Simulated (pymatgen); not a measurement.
# Site occupancy in a powder pattern: Se for S in LiHS

LiHS in the orthorhombic space group Ama2, with a = 6.157 Å, b = 5.618 Å and c = 5.515 Å. Kinematic patterns for neutrons of 1.5402 Å, with 30 % of the S atoms replaced at random by Se. Each pattern is scaled to its strongest line.

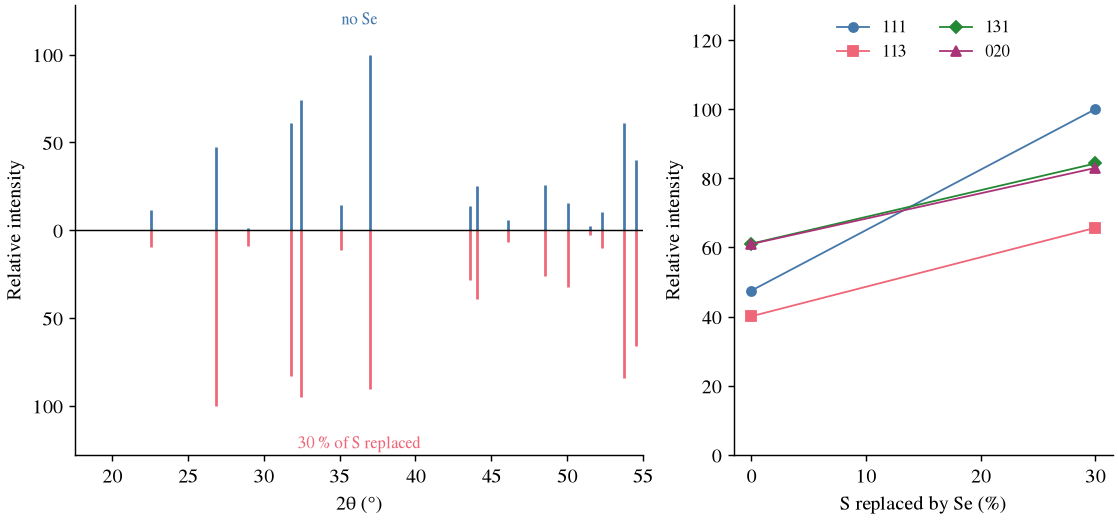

(111) at 26.86° changes most, from 48 % of the strongest line to 100 %. For neutrons S has a scattering length of 2.8 fm and Se one of 8.0 fm, so the site's average goes to 4.4 fm. The cell was kept fixed, so the lines stay where they are; in a real solid solution the lattice constants would change too and shift them.

Values given without a source come from calculations.

Measured cost of the runs behind these results (pymatgen, neutron powder pattern, LiHS): 2 runs, 1.6 to 1.7 s each, on 1 thread of Arm Neoverse V1, shared host.
